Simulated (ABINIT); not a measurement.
TlBr: dielectric calculation (part 1 of 2)

System: TlBr (Pm-3m, 2 atoms in the cell).
Method: Kohn-Sham DFT of a periodic cell, PBE, PseudoDojo NC SR PBE v0.4.1 standard, no spin polarisation (ABINIT 10.8.3).

The structure derives from an entry of the Crystallography Open Database.

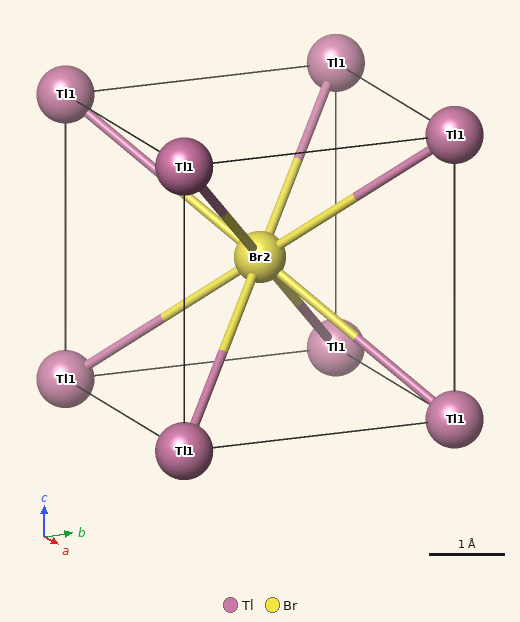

*The input geometry (ball-and-stick view of the cell of the calculation, seen slightly off an axis; atoms are numbered from 1 in the order of the input). An atom can appear more than once, as a periodic image.*

### Key numbers

```json
{"quantity": "outcome", "value": "converged"}
{"quantity": "space group (tolerance 0.01 Å)", "value": "Pm-3m (221)"}
{"quantity": "electrons treated", "value": "20"}
{"quantity": "free energy", "value": "−2084.4316 eV"}
{"quantity": "Fermi energy", "value": "1.839 eV"}
{"quantity": "pressure", "value": "0.98 GPa"}
{"quantity": "largest force (length of the vector)", "value": "under 0.001 eV/Å"}
{"quantity": "ε∞ (xx, yy, zz)", "value": "5.86, 5.86, 5.86"}
{"quantity": "Born charges (mean of the diagonal)", "value": "Tl1 (2.06 e); Br2 (−2.06 e)"}
{"quantity": "hardware", "value": "4 threads of Intel Xeon (Sapphire Rapids), 16 GiB of memory available, shared host"}
```

### Remarks

Spin–orbit coupling is left out, which matters for Tl.

### Input file
```
ndtset 3

pp_dirpath "./"
pseudos "Tl.upf, Br.upf"

acell 3.98 3.98 3.98 Angstrom
rprim
     1.0000000000     0.0000000000     0.0000000000
     0.0000000000     1.0000000000     0.0000000000
     0.0000000000     0.0000000000     1.0000000000
ntypat 2
znucl 81 35
natom 2
typat 1 2
xred
            0.0            0.0            0.0
            1/2            1/2            1/2

ecut 26.0

ngkpt 4 4 4
nshiftk 1
shiftk 0.5 0.5 0.5

ixc 11

nband 10
occopt 1

nstep 80
diemac 6.0

prteig 0
prtebands 0
prtwf 0
prtden 0
prtpot 0

kptopt1 1
tolvrs1 1.0e-15
prtwf1 1

iscf2 -3
rfelfd2 2
rfdir2 1 1 1
getwfk2 1
kptopt2 2
nqpt2 1
qpt2 0.0 0.0 0.0
tolwfr2 1.0e-18
prtwf2 1

rfelfd3 3
rfdir3 1 1 1
getwfk3 1
getddk3 2
kptopt3 2
nqpt3 1
qpt3 0.0 0.0 0.0
tolvrs3 1.0e-8
```

### File mrgddb.in
```
merged_DDB
TlBr
2
runo_DS1_DDB
runo_DS3_DDB
```

### File anaddb.abi
```
ddb_filepath "merged_DDB"
output_file "anaddb.abo"
outdata_prefix "ana"
asr 1
chneut 1
dipdip 1
dieflag 2
enunit 0
```

Command:
```bash
mpirun --bind-to none -np 4 abinit run.abi > log 2>&1
mrgddb < mrgddb.in > mrgddb.log 2>&1
anaddb anaddb.abi > anaddb.log 2>&1
```

### Log
```
.Version 10.8.3 of ABINIT
 DATASET    1 : space group Pm -3 m (#221); Bravais cP (primitive cubic)
================================================================================
 Values of the parameters that define the memory need for DATASET  1.
     intxc =       0    ionmov =       0      iscf =       7    lmnmax =       6
     lnmax =       6     mgfft =      36  mpssoang =       3    mqgrid =    3001
     natom =       2  nloc_mem =       1    nspden =       1   nspinor =       1
    nsppol =       1      nsym =      48    n1xccc =    2501    ntypat =       2
    occopt =       1   xclevel =       2
       mpw =        2700          nfft =       46656          nkpt =           4
================================================================================
================================================================================

 DATASET    2 : space group Pm -3 m (#221); Bravais cP (primitive cubic)
================================================================================
 Values of the parameters that define the memory need for DATASET  2 (RF).
     intxc =       0      iscf =      -3    lmnmax =       6     lnmax =       6
     mgfft =      36  mpssoang =       3    mqgrid =    3001     natom =       2
  nloc_mem =       1    nspden =       1   nspinor =       1    nsppol =       1
      nsym =      48    n1xccc =    2501    ntypat =       2    occopt =       1
   xclevel =       2
      nfft =       46656          nkpt =          32
================================================================================
================================================================================

 DATASET    3 : space group Pm -3 m (#221); Bravais cP (primitive cubic)
================================================================================
 Values of the parameters that define the memory need for DATASET  3 (RF).
     intxc =       0      iscf =       7    lmnmax =       6     lnmax =       6
     mgfft =      36  mpssoang =       3    mqgrid =    3001     natom =       2
  nloc_mem =       1    nspden =       1   nspinor =       1    nsppol =       1
      nsym =      48    n1xccc =    2501    ntypat =       2    occopt =       1
   xclevel =       2
      nfft =       46656          nkpt =          32
================================================================================
================================================================================

--------------------------------------------------------------------------------
------------- Echo of variables that govern the present computation ------------
--------------------------------------------------------------------------------
 -outvars: echo values of preprocessed input variables --------
            acell      7.5211099811E+00  7.5211099811E+00  7.5211099811E+00 Bohr
              amu      2.04383300E+02  7.99040000E+01
           diemac      6.00000000E+00
             ecut      2.60000000E+01 Hartree
           getddk1          0
           getddk2          0
           getddk3          2
           getwfk1          0
           getwfk2          1
           getwfk3          1
             iscf1          7
             iscf2         -3
             iscf3          7
              ixc          11
           jdtset        1    2    3
           kptopt1          1
           kptopt2          2
           kptopt3          2
         kptrlatt        4    0    0      0    4    0      0    0    4
          kptrlen      3.00844399E+01
            natom           2
            nband1         10
            nband2         10
            nband3         10
           ndtset           3
            ngfft          36      36      36
             nkpt1          4
             nkpt2         32
             nkpt3         32
             nqpt1          0
             nqpt2          1
             nqpt3          1
            nstep          80
             nsym          48
           ntypat           2
        optdriver1          0
        optdriver2          1
        optdriver3          1
           prtden           0
        prtebands           0
           prteig           0
            prtwf1          1
            prtwf2          1
            prtwf3          0
           rfelfd1          0
           rfelfd2          2
           rfelfd3          3
           shiftk      5.00000000E-01  5.00000000E-01  5.00000000E-01
          spgroup         221
           tolvrs1     1.00000000E-15
           tolvrs2     0.00000000E+00
           tolvrs3     1.00000000E-08
           tolwfr1     0.00000000E+00
           tolwfr2     1.00000000E-18
           tolwfr3     0.00000000E+00
            typat      1  2
           xangst      0.0000000000E+00  0.0000000000E+00  0.0000000000E+00
                       1.9900000000E+00  1.9900000000E+00  1.9900000000E+00
            xcart      0.0000000000E+00  0.0000000000E+00  0.0000000000E+00
                       3.7605549906E+00  3.7605549906E+00  3.7605549906E+00
             xred      0.0000000000E+00  0.0000000000E+00  0.0000000000E+00
                       5.0000000000E-01  5.0000000000E-01  5.0000000000E-01
            znucl       81.00000   35.00000

================================================================================

 chkinp: Checking input parameters for consistency, jdtset=   1.

 chkinp: Checking input parameters for consistency, jdtset=   2.

 chkinp: Checking input parameters for consistency, jdtset=   3.

================================================================================
== DATASET  1 ==================================================================

--- !DatasetInfo
iteration_state: {dtset: 1, }
dimensions: {natom: 2, nkpt: 4, mband: 10, nsppol: 1, nspinor: 1, nspden: 1, mpw: 2700, }
cutoff_energies: {ecut:  26.0, pawecutdg:  -1.0, }
electrons: {nelect:   2.00000000E+01, charge:   0.00000000E+00, occopt:   1.00000000E+00, tsmear:   1.00000000E-02, }
meta: {optdriver: 0, ionmov: 0, optcell: 0, iscf: 7, paral_kgb: 0, }
...

 Exchange-correlation functional for the present dataset will be:
  GGA: Perdew-Burke-Ernzerhof functional - ixc=11
  J.P.Perdew, K.Burke, M.Ernzerhof, PRL 77, 3865 (1996)

 Real(R)+Recip(G) space primitive vectors, cartesian coordinates (Bohr,Bohr^-1):
 R(1)=  7.5211100  0.0000000  0.0000000  G(1)=  0.1329591  0.0000000  0.0000000
 R(2)=  0.0000000  7.5211100  0.0000000  G(2)=  0.0000000  0.1329591  0.0000000
 R(3)=  0.0000000  0.0000000  7.5211100  G(3)=  0.0000000  0.0000000  0.1329591
 Unit cell volume ucvol=  4.2544735E+02 bohr^3
 Angles (23,13,12)=  9.00000000E+01  9.00000000E+01  9.00000000E+01 degrees

 getcut: wavevector=  0.0000  0.0000  0.0000  ngfft=  36  36  36
         ecut(hartree)=     26.000   => boxcut(ratio)=   2.08530

--- Pseudopotential description ------------------------------------------------
- pspini: atom type   1  psp file is ./Tl.upf
  81.00000  13.00000  171031                  znucl, zion, pspdat
12 -101130 2 -1 2032                          pspcod,pspxc,lmax,lloc,mmax
     nproj     2     2     2

- pspini: atom type   2  psp file is ./Br.upf
  35.00000   7.00000  171031                  znucl, zion, pspdat
12 -101130 2 -1 1098                          pspcod,pspxc,lmax,lloc,mmax
     nproj     2     2     2

   9.80823177E+02                                ecore*ucvol(ha*bohr**3)
--------------------------------------------------------------------------------

================================================================================

--- !BeginCycle
iteration_state: {dtset: 1, }
solver: {iscf: 7, nstep: 80, nline: 4, wfoptalg: 0, }
tolerances: {tolvrs: 1.00E-15, }
...

     iter   Etot(hartree)      deltaE(h)  residm     vres2
 ETOT  1  -75.228841817876    -7.523E+01 4.495E-01 8.116E+02
 ETOT  2  -76.338900603013    -1.110E+00 1.800E-01 1.055E+03
 ETOT  3  -76.577752595473    -2.389E-01 3.082E-03 9.864E+01
 ETOT  4  -76.584760372899    -7.008E-03 1.583E-05 7.361E+01
 ETOT  5  -76.599481084378    -1.472E-02 1.352E-04 8.963E+00
 ETOT  6  -76.601200340488    -1.719E-03 1.236E-05 1.058E+00
 ETOT  7  -76.601444971245    -2.446E-04 3.372E-06 6.058E-03
 ETOT  8  -76.601446860645    -1.889E-06 9.916E-09 8.574E-04
 ETOT  9  -76.601447014325    -1.537E-07 1.998E-09 4.850E-05
 ETOT 10  -76.601447023770    -9.444E-09 1.673E-10 4.600E-08
 ETOT 11  -76.601447023793    -2.312E-11 4.233E-13 8.484E-10
 ETOT 12  -76.601447023794    -7.105E-13 4.762E-15 6.134E-11
 ETOT 13  -76.601447023794    -4.690E-13 2.124E-16 4.583E-13
 ETOT 14  -76.601447023793     7.105E-13 1.112E-18 1.873E-14
 ETOT 15  -76.601447023794    -6.111E-13 8.474E-20 7.180E-17

 At SCF step   15       vres2   =  7.18E-17 < tolvrs=  1.00E-15 =>converged.

 Cartesian components of stress tensor (hartree/bohr^3)
  sigma(1 1)= -3.34046667E-05  sigma(3 2)=  0.00000000E+00
  sigma(2 2)= -3.34046667E-05  sigma(3 1)=  0.00000000E+00
  sigma(3 3)= -3.34046667E-05  sigma(2 1)=  0.00000000E+00

--- !ResultsGS
iteration_state: {dtset: 1, }
comment   : Summary of ground state results
lattice_vectors:
- [  7.5211100,   0.0000000,   0.0000000, ]
- [  0.0000000,   7.5211100,   0.0000000, ]
- [  0.0000000,   0.0000000,   7.5211100, ]
lattice_lengths: [   7.52111,    7.52111,    7.52111, ]
lattice_angles: [ 90.000,  90.000,  90.000, ] # degrees, (23, 13, 12)
lattice_volume:   4.2544735E+02
convergence: {deltae: -6.111E-13, res2:  7.180E-17, residm:  8.474E-20, diffor: null, }
etotal    :  -7.66014470E+01
entropy   :   0.00000000E+00
fermie    :   6.75861736E-02
cartesian_stress_tensor: # hartree/bohr^3
- [ -3.34046667E-05,   0.00000000E+00,   0.00000000E+00, ]
- [  0.00000000E+00,  -3.34046667E-05,   0.00000000E+00, ]
- [  0.00000000E+00,   0.00000000E+00,  -3.34046667E-05, ]
pressure_GPa:   9.8280E-01
xred      :
- [  0.0000E+00,   0.0000E+00,   0.0000E+00, Tl]
- [  5.0000E-01,   5.0000E-01,   5.0000E-01, Br]
cartesian_forces: # hartree/bohr
- [ -0.00000000E+00,  -0.00000000E+00,  -0.00000000E+00, ]
- [ -0.00000000E+00,  -0.00000000E+00,  -0.00000000E+00, ]
force_length_stats: {min:   0.00000000E+00, max:   0.00000000E+00, mean:   0.00000000E+00, }
...

 Integrated electronic density in atomic spheres:
 ------------------------------------------------
 Atom  Sphere_radius  Integrated_density
    1        2.00000          9.44887448
    2        2.00000          4.24872349
================================================================================

 ----iterations are completed or convergence reached----

 Mean square residual over all n,k,spin=   15.956E-21; max=  84.740E-21
 reduced coordinates (array xred) for    2 atoms
       0.000000000000      0.000000000000      0.000000000000
       0.500000000000      0.500000000000      0.500000000000
 rms dE/dt=  0.0000E+00; max dE/dt=  0.0000E+00; dE/dt below (all hartree)
    1       0.000000000000      0.000000000000      0.000000000000
    2       0.000000000000      0.000000000000      0.000000000000

 cartesian coordinates (angstrom) at end:
    1      0.00000000000000     0.00000000000000     0.00000000000000
    2      1.99000000000000     1.99000000000000     1.99000000000000

 cartesian forces (hartree/bohr) at end:
    1     -0.00000000000000    -0.00000000000000    -0.00000000000000
    2     -0.00000000000000    -0.00000000000000    -0.00000000000000
 frms,max,avg= 0.0000000E+00 0.0000000E+00   0.000E+00  0.000E+00  0.000E+00 h/b

 cartesian forces (eV/Angstrom) at end:
    1     -0.00000000000000    -0.00000000000000    -0.00000000000000
    2     -0.00000000000000    -0.00000000000000    -0.00000000000000
 frms,max,avg= 0.0000000E+00 0.0000000E+00   0.000E+00  0.000E+00  0.000E+00 e/A
 length scales=  7.521109981113  7.521109981113  7.521109981113 bohr
              =  3.980000000000  3.980000000000  3.980000000000 angstroms
 Fermi (or HOMO) energy (hartree) =   0.06759   Average Vxc (hartree)=  -0.33857
 Eigenvalues (hartree) for nkpt=   4  k points:
 kpt#   1, nband= 10, wtk=  0.12500, kpt=  0.1250  0.1250  0.1250 (reduced coord)
  -0.42109   -0.28930   -0.28930   -0.28455   -0.28455   -0.28446   -0.09918    0.02512
   0.02512    0.06165
 prteigrs : prtvol=0 or 1, do not print more k-points.

--- !EnergyTerms
iteration_state     : {dtset: 1, }
comment             : Components of total free energy in Hartree
kinetic             :  3.58145356283592E+01
hartree             :  1.40296042431514E+01
xc                  : -2.43619697591438E+01
Ewald energy        : -5.08224982078209E+01
psp_core            :  2.30539263464795E+00
local_psp           : -4.51287998769653E+01
non_local_psp       : -8.43771168602245E+00
total_energy        : -7.66014470237939E+01
total_energy_eV     : -2.08443156196551E+03
band_energy         : -3.69873165082217E+00
...

 Cartesian components of stress tensor (hartree/bohr^3)
  sigma(1 1)= -3.34046667E-05  sigma(3 2)=  0.00000000E+00
  sigma(2 2)= -3.34046667E-05  sigma(3 1)=  0.00000000E+00
  sigma(3 3)= -3.34046667E-05  sigma(2 1)=  0.00000000E+00

-Cartesian components of stress tensor (GPa)         [Pressure=  9.8280E-01 GPa]
- sigma(1 1)= -9.82799226E-01  sigma(3 2)=  0.00000000E+00
- sigma(2 2)= -9.82799226E-01  sigma(3 1)=  0.00000000E+00
- sigma(3 3)= -9.82799226E-01  sigma(2 1)=  0.00000000E+00

================================================================================
== DATASET  2 ==================================================================

--- !DatasetInfo
iteration_state: {dtset: 2, }
dimensions: {natom: 2, nkpt: 32, mband: 10, nsppol: 1, nspinor: 1, nspden: 1, mpw: 2700, }
cutoff_energies: {ecut:  26.0, pawecutdg:  -1.0, }
electrons: {nelect:   2.00000000E+01, charge:   0.00000000E+00, occopt:   1.00000000E+00, tsmear:   1.00000000E-02, }
meta: {optdriver: 1, rfelfd: 2, }
...

 mkfilename : getwfk/=0, take file _WFK from output of DATASET   1.
```
